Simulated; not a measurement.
# How the atoms sit in LiBeBO₃

LiBeBO₃ in the triclinic space group P1̄; a = 4.618 Å, b = 4.675 Å, c = 5.851 Å, α = 68.2°, β = 72.1° and γ = 61.1°. The picture shows the structure after relaxing cell and atoms with PBEsol.

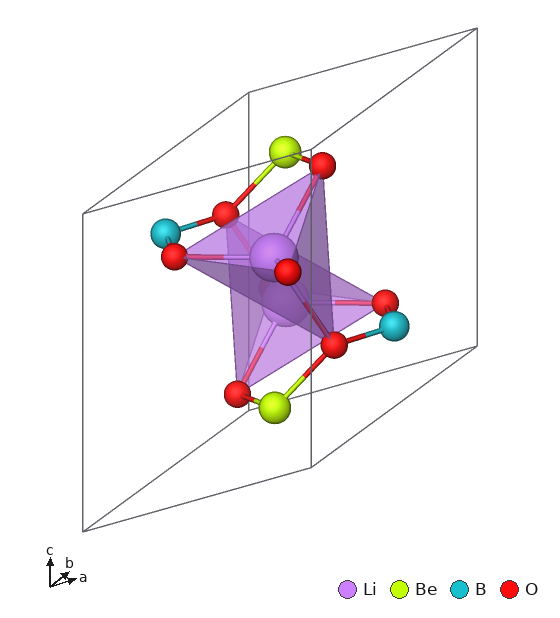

The Li atoms sit inside the shaded polyhedra. The frame is the conventional cell. Atoms beyond the cell are drawn where they complete the neighbours of those inside.

Each Li has four O neighbours, 1.88–2.03 Å away, at the corners of a distorted tetrahedron. Around each Be lie four O, at the corners of a distorted tetrahedron, 1.57–1.72 Å away. Each B has three O neighbours, 1.35–1.41 Å away, in a flat triangle. The LiO₄ tetrahedra share edges with one another. The BeO₄ tetrahedra share edges with one another. Taken together, the bonds run through the whole crystal in three dimensions.

The conventional cell holds 2 formula units in 101.5 Å³, which makes a density of 2.45 g/cm³. Whether LiBeBO₃ takes this structure at room conditions isn't tested here.

Run time: 4.8 min on 1 thread of AMD EPYC 7R43 (Zen 3), shared host (cell relaxation, PBEsol, LiBeBO3, 12 atoms, k-mesh 7×7×5, cutoff 420 eV).
